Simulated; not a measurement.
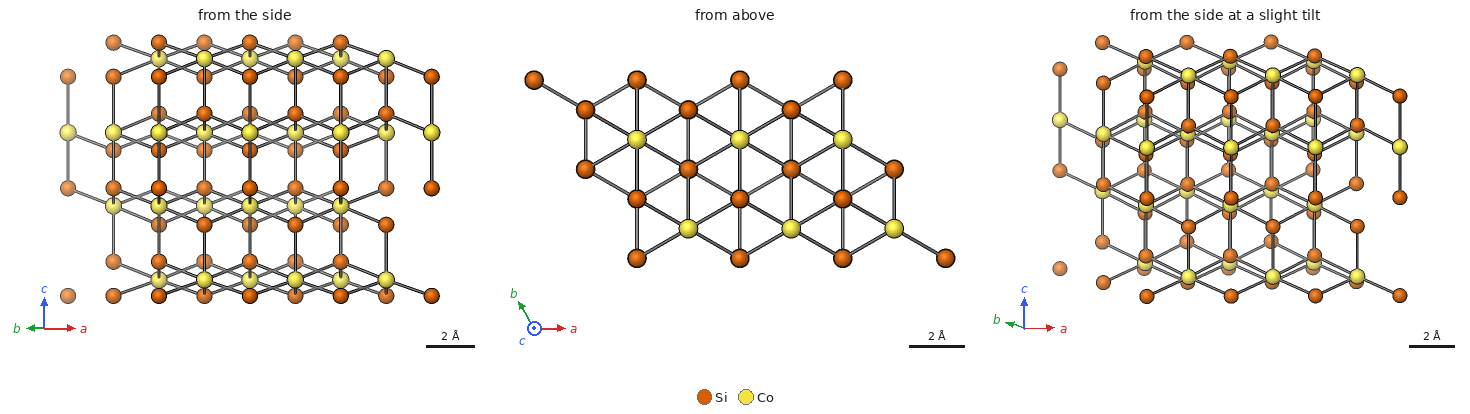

A ball-and-stick picture of a periodic slab, seen from the side, from above and from the side at a slight tilt. The surface normal points up in side views; the vacuum is left out. 3×2 cells are drawn in the plane, with atoms at the edges repeated.

The cell holds 4 Co, 8 Si. The slab was cut from bulk CoSi2 (Fm-3m).

Which atoms form the outer planes?

The top face ends in Si, the bottom face in Si. The two faces are alike.

Give the thickness from the bottom atom to the top atom.

About 11 Å from the lowest to the highest atom.

Give the sequence of planes from the top.

Twelve planes: Si / Co / Si / Si / Co / Si / Si / Co / Si / Si / Co / Si.

Name the surface by its Miller indices.

(1 1 1).

The numbers come from DFT PBE, scalar-relativistic, plane waves, PAW, using 420 eV cutoff, 9×9×1 k-points, Gaussian smearing of 0.1 eV, no spin polarisation (a spin-restricted run, not always the ground state).

What work functions does the calculation give?

5.01 eV on both faces.

The structure comes from a structure based on an entry of the Materials Project, from which, or from its relaxed cell, a slab was cut. The atoms were relaxed in a fixed cell with DFT PBE, scalar-relativistic, plane waves, PAW.

Time and hardware: the PBE relaxation behind this (12 atoms in its input) took 47 s on 4 threads of Arm Neoverse V2, with a peak memory of 0.82 GiB. Command: `dft run input.yaml --threads 4 --pin off --max-ram 8192MiB --backend cpu --events-out ev --progress --plain --runs-dir out`. The host was shared, so the time is rough. The program was a development build.
